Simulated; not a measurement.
# Optical absorption of KBr by LDA, r²SCAN and PBE

KBr, cubic, space group Fm3̄m (No. 225); a = 6.600 Å. The same cell was run with LDA, r²SCAN and PBE on 8 × 8 × 8 k-points, from independent transitions between the bands. The plot shows ε₂.

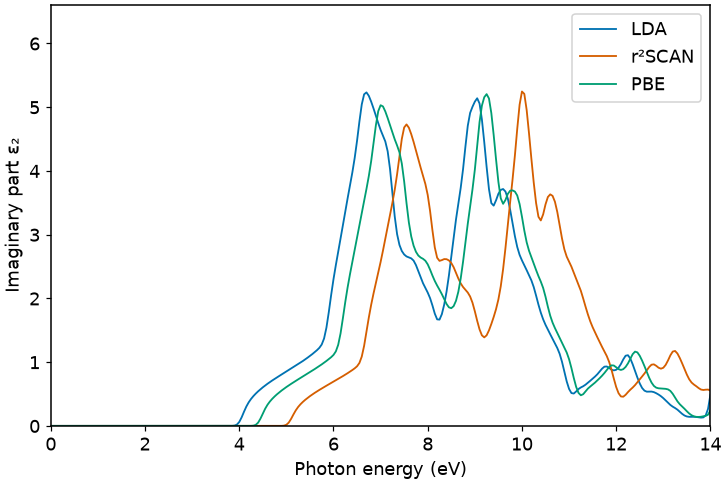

```
functional  smallest vertical gap (eV)    ε∞  one peak of ε₂ (eV)
       LDA                        4.03  2.95                  6.7
    r²SCAN                        5.08  2.64                  7.5
       PBE                        4.44  2.82                  7.0
```

r²SCAN opens the widest vertical gap, 5.08 eV, 1.05 eV more than LDA, and has the lowest ε∞. Small bumps can be left over from the k-mesh. No excitons are included, and in a crystal with so wide a gap they dominate the measured onset. Local fields are left out. All of these functionals as a rule give too small a gap.

Unless a measurement is named, the values are calculated.

What the underlying runs cost (SCF and optical response, KBr, 2 atoms, k-mesh 6×6×6, dense mesh 8×8×8), all on 4 threads of Arm Neoverse N1, shared host:

| level | cutoff | wall time |
| --- | --- | --- |
| PBE | 420 eV | 9.6 s |
| LDA | 420 eV | 9.6 s |
| r2SCAN | 500 eV | 18 s |
